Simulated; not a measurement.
# The substitutional impurity Mo_B in BP (F-43m) at charge +2, part 2 of 2

Wanted: the geometry of Mo_B at charge +2 in BP (F-43m), and the states that it brings. We take a cell of 54 host atoms with 1 B taken out and 1 Mo put in.

Plane-wave PAW DFT, r2SCAN; relaxation and single points of a defect supercell at fixed charge in a uniform background.

So far: The structure; Relaxing the atoms, r2SCAN.

**2. Relaxing the atoms, r2SCAN (continued)**

Level of this step: plane-wave PAW DFT, r2SCAN; relaxation of all atoms of a defect supercell at fixed charge in a uniform background; PAW set soft_1.

Relaxation path:

| step | energy less that of the first step (eV) | largest force component (eV/Å) |
| --- | --- | --- |
| 1 | 0.0000 | 8.3933 |
| 2 | -5.9794 | 2.3033 |
| 3 | -7.2768 | 0.4332 |
| 4 | -7.3252 | 0.0450 |
| 5 | -7.3260 | 0.0137 |

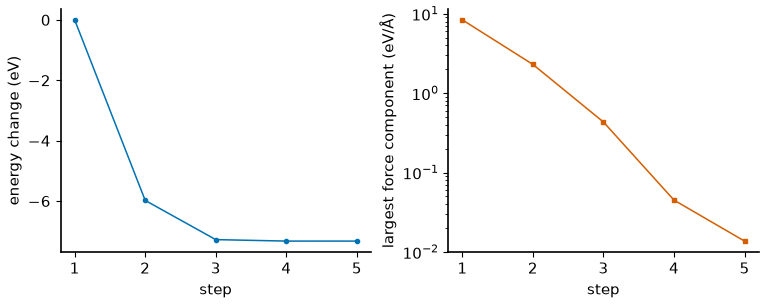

Energy and largest force along the relaxation.

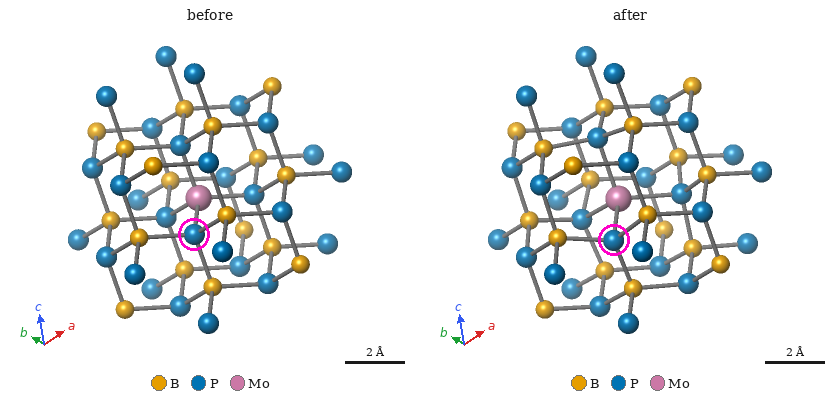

Before and after: the atoms that start within 5 Å of the centre. P22, which moves most, is ringed if it is among them.

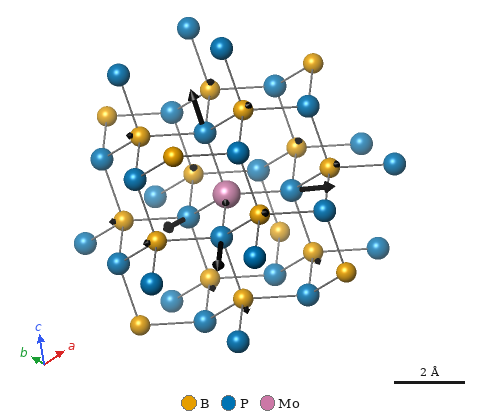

Displacements in the relaxation from the typed sites near the centre, exaggerated, the mean shift taken out; the longest in the cell stands for 0.33 Å.

The atoms that moved most (Å, from the sites as typed, ahead of the random displacement, the mean shift of all atoms taken out):

| atom | dx | dy | dz | length |
| --- | --- | --- | --- | --- |
| P22 | -0.189 | -0.189 | -0.189 | 0.327 |
| P24 | 0.167 | 0.165 | -0.145 | 0.276 |
| P40 | -0.145 | 0.164 | 0.166 | 0.275 |
| P28 | 0.165 | -0.143 | 0.166 | 0.274 |
| B41 | -0.037 | 0.022 | -0.038 | 0.057 |
| B29 | 0.021 | -0.036 | -0.037 | 0.056 |
| B53 | 0.034 | 0.028 | 0.034 | 0.055 |
| B45 | -0.037 | -0.035 | 0.020 | 0.055 |

The largest force component ends at 0.0137 eV/Å, within the tolerance of 0.02 eV/Å. The energy fell by 7.33 eV, counted from the randomly displaced start.

Neighbours of Mo47 at the end:

| atom | distance (Å) |
| --- | --- |
| P22 | 2.242 |
| P24 | 2.255 |
| P40 | 2.256 |
| P28 | 2.257 |
| B29 | 3.219 |
| B45 | 3.219 |
| B41 | 3.219 |
| B37 | 3.250 |
| B5 | 3.251 |
| B25 | 3.251 |
| B35 | 3.251 |
| B9 | 3.252 |
| B51 | 3.252 |
| B43 | 3.296 |
| B11 | 3.297 |
| B53 | 3.297 |

**3. Single point**

This run also reports how far each state near the gap is spread, and the spin density at the nuclei.

File qp2_M1.point/input.yaml:

```yaml
crystal:
  checkpoint: "../qp2_M1.relax.run"
  host: checkpoint
total_charge: 2
basis:
  ecutwfc: 500
  xc_grid: 2
hamiltonian:
  xc: r2scan
  pseudopotentials: { kind: paw, paw: { folder: soft_1 } }
kpoints:
  mp_grid: { grid: [2, 2, 2], shift: [0.5, 0.5, 0.5] }
magnetization:
  spin_polarized: true
  initial_magnetization: 1
  spin_locking: { lock_magnetization: hard }
scf:
  occupations: { method: fixed }
  max_iter: 100
output:
  forces: true
  eigenvalues: true
  charged_corrections:
    epsilon: 9.31
    static_epsilon: 9.42
    defect_position: [0.666667, 0.333333, 0.666667]
  eigenstates: { localisation: true }
  populations: true
  efg: {}
checkpoint:
  read: "../qp2_M1.relax.run"
  write: "../qp2_M1.point.run"
  compress: false
  write_wavefunctions: false
  write_every: 100000
```

On the command line:

```sh
dft run input.yaml --threads 4 --pin off --max-ram 7536MiB --backend cpu --events-out ev --progress --plain --runs-dir out
```

Numbers of over 12 decimals in the logs are rounded to 6 here.

The log of the run:

```text
[...]
crystal.checkpoint: the structure is that of <dir>, a `relax` run, at its step 5: its result, under r2scan at a charge of 2 e; 54 atoms read, 1 with a starting moment; crystal.structure_sha256 for this input is
Mo: output.efg is read without spin–orbit coupling, which moves field gradients at and beside such atoms by some per cent and up to a factor of two; PAW files take it under magnetization.noncollinear and magnetization.spin_orbit
[...]
Crystal: 54 atoms, lattice volume = 630.129 Å³
Basis set: ecut = 500 eV, 16049 PW (Γ), exchange–correlation on 144×144×144 points (8 copies of the dense FFT grid, shifted against one another)
Bands: 167, of which v1, the nominal top of the filled ones, is band 113 counted from 1 (112 counted from 0)
Symmetry: 1 space group operations
[...]
k-points: 4 of 8 (time reversal used)
[...]
Stability of the state it starts from, as read at its close in the collinear treatment: not read, because the mixer in use, unlike msr1, does not test its closes by its own steps (another_mixer); its run was given moments
Starting moments: Σ|m| = 1 μB on 1 of 54 sites; this step starts from the density that it was given
[...]
SCF iter   1: F=—  HF=-29576.001668 eV  |F-HF|=—  |Δ(HF+E_count)|=         —  Δρ=6.20e-7 (↑6.06e-7 ↓6.20e-7)  dr2=7.63e-9  dr2_τ=3.94e-11  dr2_m=5.61e-12  M=1.000 μB ∫|m|=2.086 μB  β_m=1.20  ethr=1.08e-11  ⟨swp⟩=3.4  Hψ=3141  notcnv=0
[...]
SCF iter   2: F=-29576.001668 eV  HF=-29576.001668 eV  |F-HF|=1.81e-9  |Δ(HF+E_count)|=   1.39e-9  Δρ=4.67e-7 (↑4.59e-7 ↓4.67e-7)  dr2=4.35e-9  dr2_τ=2.24e-11  dr2_m=1.49e-12  M=1.000 μB ∫|m|=2.086 μB  ethr=3.39e-12  ⟨swp⟩=2.0  Hψ=2249  notcnv=0
SCF 1 converged in 2 iterations: F = -29576.001668 eV  dr2 = 4.35e-9
[...]
this state was not tested for a lower state beside it, because the mixer in use, unlike msr1, does not test its closes by its own steps (another_mixer; see scf.mixing.algorithm and scf.lower_state_search)
SCF converged after 2 iterations
Magnetization: 1.0000 μB (113.0000 up, 112.0000 down)
Absolute magnetization: 2.0932 μB (∫|ρ↑−ρ↓|, with the PAW one-centre terms)
[...]
Per-site moments (μB) at R_I (Å): [(-0.00699358, 0.806257), (-0.00590166, 0.801650), (-0.00658816, 0.806468), [... 51 left out ...]
Free energy (F): -29576.001668 eV
[...]
Internal energy: -29576.001668 eV  (E = F + TS)
E sigma→0 (E₀):  -29576.001668 eV
Fermi energy:    9.245178 (↑ 9.235256, ↓ 9.255100) eV
[...]
--- Forces (eV/Å), atoms counted from 1 ---
  atom   1  B     -0.00010218     0.00431449    -0.00026260
  atom   2  P      0.00393632     0.00998343    -0.00909698
  [... 2 atoms left out ...]
  atom   5  B     -0.00407998     0.00281663     0.00805722
  [... 16 atoms left out ...]
  atom  22  P     -0.00213672    -0.00048188    -0.00204688
  [... 1 atom left out ...]
  atom  24  P     -0.00615969     0.01202507    -0.00501201
  atom  25  B     -0.00647789    -0.01285160     0.00475549
  [... 2 atoms left out ...]
  atom  28  P      0.00347135    -0.00530805    -0.00790880
  [... 6 atoms left out ...]
  atom  35  B      0.00077629    -0.00067539     0.00749493
  [... 1 atom left out ...]
  atom  37  B      0.00717061    -0.00713962     0.00350644
  [... 2 atoms left out ...]
  atom  40  P      0.00488522     0.01212240    -0.00585382
  [... 2 atoms left out ...]
  atom  43  B      0.00469759     0.00059427    -0.00417136
  [... 3 atoms left out ...]
  atom  47  Mo    -0.00220134    -0.00631129     0.01085032
  [... 7 atoms left out ...]
  max |Σ_I F_I| component: 2.34e-3 eV/Å
--- PAW observables at the nuclei: V_zz in 10²¹ V/m², potentials from the cell's mean, atoms counted from 1 ---
  [... 8 lines on atoms farther from the defect left out ...]
  atom   5  B  V_zz =    +0.447757   η = 0.2877   by run symmetry: allowed
            electrostatic potential = -326.189460 V   contact ρ = 485.197621 e/Å³   contact ρ_s (e/Å³): all electrons +0.088305, valence +0.079058
  [... 32 lines on atoms farther from the defect left out ...]
  atom  22  P  V_zz =    -1.867923   η = 0.1351   by run symmetry: allowed
[...]
atom  24  P  V_zz =    -2.392941   η = 0.5393   by run symmetry: allowed
[...]
atom  25  B  V_zz =    +0.412852   η = 0.2770   by run symmetry: allowed
[...]
atom  28  P  V_zz =    -2.336064   η = 0.5114   by run symmetry: allowed
[...]
atom  35  B  V_zz =    +0.436581   η = 0.3294   by run symmetry: allowed
[...]
atom  37  B  V_zz =    +0.442550   η = 0.2634   by run symmetry: allowed
[...]
atom  40  P  V_zz =    -2.364965   η = 0.5218   by run symmetry: allowed
[...]
atom  43  B  V_zz =    +0.304143   η = 0.1654   by run symmetry: allowed
[...]
atom  47  Mo V_zz =    -3.806070   η = 0.0703   by run symmetry: allowed
[...]
--- Charged-cell corrections in eV (Makov–Payne, q = +2.000 e, ε = 9.310 of the electrons, 9.420 with the ions) ---
[...]
E_corr1          = +1.042146  (monopole, q²α_M/2εL)
  F Makov-Payne    = n/a  (the rows are of the electrons' constant alone; dft place-levels tells what screens the charge)
[...]
--- Band table (eV; the first three rows and the last of 8) ---
[...]
[... further k-points left out ...]
--- Löwdin populations: 54 sites ---
  site symbol       q [e]    m [muB]
     0      B      3.6149    -0.0114
     1      P      4.2341    -0.0096
  [... 2 atoms left out ...]
     4      B      3.6197     0.0025
  [... 16 atoms left out ...]
    21      P      4.3957    -0.0483
  [... 1 atom left out ...]
    23      P      4.4103    -0.0476
    24      B      3.6203     0.0015
  [... 2 atoms left out ...]
    27      P      4.4109    -0.0455
  [... 6 atoms left out ...]
    34      B      3.6191     0.0013
  [... 1 atom left out ...]
    36      B      3.6200     0.0026
  [... 2 atoms left out ...]
    39      P      4.4105    -0.0467
  [... 2 atoms left out ...]
    42      B      3.6284     0.0098
  [... 3 atoms left out ...]
    46     Mo     13.5619     1.4052
  [... 7 atoms left out ...]
  spilling = 0.008108 (of n_electrons = 225.000000)
```

Wall time 62 s (4 threads of Arm Neoverse V1, shared host); peak memory 3 GiB; 4 min of CPU time.

States next to the filling edge at the first k-point, on the run's own zero (eigenstates.tsv). The participation number counts the atoms that a state is spread over, of 54; bands count from 0.

| spin | band | energy (eV) | occupation | participation | largest share on | share |
| --- | --- | --- | --- | --- | --- | --- |
| down | 106 | 8.086 | 1.00 | 46.3 | P36 | 0.03 |
| down | 107 | 8.430 | 1.00 | 47.8 | Mo47 | 0.05 |
| down | 108 | 8.442 | 1.00 | 48.0 | Mo47 | 0.05 |
| down | 109 | 8.589 | 1.00 | 46.5 | Mo47 | 0.06 |
| down | 110 | 9.236 | 1.00 | 47.3 | Mo47 | 0.03 |
| down | 111 | 9.255 | 1.00 | 47.2 | Mo47 | 0.03 |
| down | 112 | 9.986 | 0.00 | 3.2 | Mo47 | 0.55 |
| down | 113 | 9.994 | 0.00 | 3.2 | Mo47 | 0.54 |
| down | 114 | 11.284 | 0.00 | 17.1 | Mo47 | 0.17 |
| down | 115 | 11.647 | 0.00 | 46.6 | Mo47 | 0.04 |
| down | 116 | 11.652 | 0.00 | 46.5 | Mo47 | 0.04 |
| up | 107 | 8.334 | 1.00 | 24.5 | Mo47 | 0.16 |
| up | 108 | 8.365 | 1.00 | 22.4 | Mo47 | 0.18 |
| up | 109 | 8.556 | 1.00 | 48.1 | Mo47 | 0.05 |
| up | 110 | 8.677 | 1.00 | 6.5 | Mo47 | 0.37 |
| up | 111 | 8.689 | 1.00 | 7.1 | Mo47 | 0.35 |
| up | 112 | 9.235 | 1.00 | 46.9 | Mo47 | 0.03 |
| up | 113 | 9.288 | 0.00 | 46.7 | B27 | 0.03 |
| up | 114 | 11.156 | 0.00 | 13.6 | Mo47 | 0.20 |
| up | 115 | 11.615 | 0.00 | 46.8 | Mo47 | 0.04 |
| up | 116 | 11.617 | 0.00 | 47.2 | P28 | 0.04 |
| up | 117 | 11.742 | 0.00 | 50.0 | Mo47 | 0.04 |

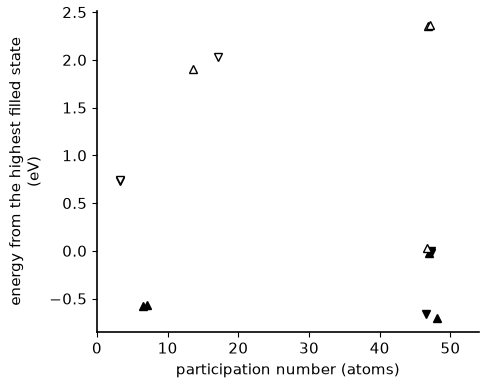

States next to the filling edge at the first k-point: energy against spread. Filled marks are occupied, open marks empty; triangles up and down are the spins.

Löwdin populations of the atoms near the centre, and their excess over far atoms of the same element, which can also hold differences between inequivalent host sites (the log counts sites from 0):

| atom | distance from the centre (Å) | electrons | excess |
| --- | --- | --- | --- |
| Mo47 | 0.05 | 13.562 | - |
| P24 | 2.23 | 4.410 | 0.159 |
| P28 | 2.24 | 4.411 | 0.159 |
| P40 | 2.24 | 4.411 | 0.159 |
| P22 | 2.29 | 4.396 | 0.144 |
| B25 | 3.24 | 3.620 | 0.005 |
| B37 | 3.25 | 3.620 | 0.005 |
| B35 | 3.25 | 3.619 | 0.004 |

The largest moments in the atoms' spheres: Mo47 0.81, P24 -0.01, P22 -0.01, P40 -0.01, P28 -0.01, B13 -0.01 μB.

Isotropic hyperfine couplings from the contact spin densities (Fermi contact term with core polarisation, no dipolar part), the largest:

| atom | isotope | distance from the centre (Å) | contact spin density (e/Å³) | A (MHz) |
| --- | --- | --- | --- | --- |
| P28 | 31P | 2.24 | -0.275 | -73.8 |
| P40 | 31P | 2.24 | -0.272 | -73.0 |
| P24 | 31P | 2.23 | -0.270 | -72.6 |
| P22 | 31P | 2.29 | -0.267 | -71.6 |
| Mo47 | 95Mo | 0.05 | -1.28 | 55.6 |
| B45 | 11B | 3.27 | 0.0894 | 19.0 |
| B29 | 11B | 3.26 | 0.0890 | 18.9 |
| B25 | 11B | 3.24 | 0.0889 | 18.9 |
| B53 | 11B | 3.26 | 0.0888 | 18.9 |
| B9 | 11B | 3.26 | 0.0887 | 18.9 |

From the caveats of place-levels on the r2SCAN run of this state at a 2×2×2 shifted mesh, each cut to its opening words:

- charge +2 (1 μB): it parts from the run at its places by a charge that spreads by about 1.5 Å along one vector (1.4 Å or more is wide), by its potential at epsilon 9.31, taken [...]
- charge +2 (1 μB): a band-filling correction moves a carrier to the host's band edge, which changes its energy by -0.965 eV
- charge +2 (1 μB): its alignment with the host at atomic sites is doubtful: the mean over the far sites moves by -0.1241 eV from their farther parts to their nearer, more than [...]
- charge +2 (1 μB): filled levels lie above empty ones at the fixed electron count
- charge +2 (1 μB): flagged: stability check not made

**4. Results**

```json
{
  "charge": "+2",
  "total moment": "1.00 μB, locked in the input",
  "energy gained in the first finished relaxation of this state as set up": "7.33 eV, from the randomly displaced start",
  "largest displacement from the ideal sites": "0.33 Å",
  "neighbours of Mo47": "P 2.24, P 2.26, P 2.26, P 2.26, B 3.22, B 3.22, B 3.22, B 3.25, B 3.25, B 3.25, B 3.25, B 3.25, B 3.25 Å",
  "move of Mo47 off its site": "0.05 Å",
  "states at the filling edge": "highest filled above lowest empty",
  "largest moment in an atom's sphere": "0.81 μB on Mo47"
}
```

What this shows: At charge +2 the cell relaxes by 7.33 eV from its start (a figure that depends in part on that start) in its first finished relaxation; after the last one (r2SCAN) atoms stand up to 0.33 Å from the ideal sites. place-levels (r2SCAN) holds charge +2 at 1 μB, and puts (+2/+1) at -0.01 eV (with band filling) above the valence top, with a gap of 1.41 eV. The energy fell by 7.326 eV from the randomly displaced start; against the sites as typed, P22 ends farthest off, by 0.33 Å, once the mean shift is taken out. Against a neutral run at the same places, place-levels reads the difference in charge as wide (1.46 Å where it is widest against the cell, wide from 1.36 Å); the carrier so read can be that of either run. Under r2SCAN at a 2×2×2 shifted mesh, the highest filled level lies above the lowest empty one, over k-points or spin channels, which fixed occupations don't describe. Under r2SCAN at a 2×2×2 shifted mesh, the place-levels run that reads this state adds a band-filling term of -0.96 eV, which it does where it finds carriers beyond a band edge of the host. Limits: r2SCAN makes the gap too small and tends to spread out bound carriers.

[Logs are printed without paths, hosts, clocks, repeated set-up lines and the standing remarks that a program may print on its own settings, such as how far it seeks lower states.]

[Hosts, paths, dates, database ids (printed as entryN), source tags and the programs' standing remarks are cut or masked in the printed files.]

[A defect's name tells the site on which it was built; relaxed atoms can leave that site.]

[For some hosts the program warned that the k-mesh of the response run may be too coarse for force constants and the static dielectric constant; such warnings are not shown here.]
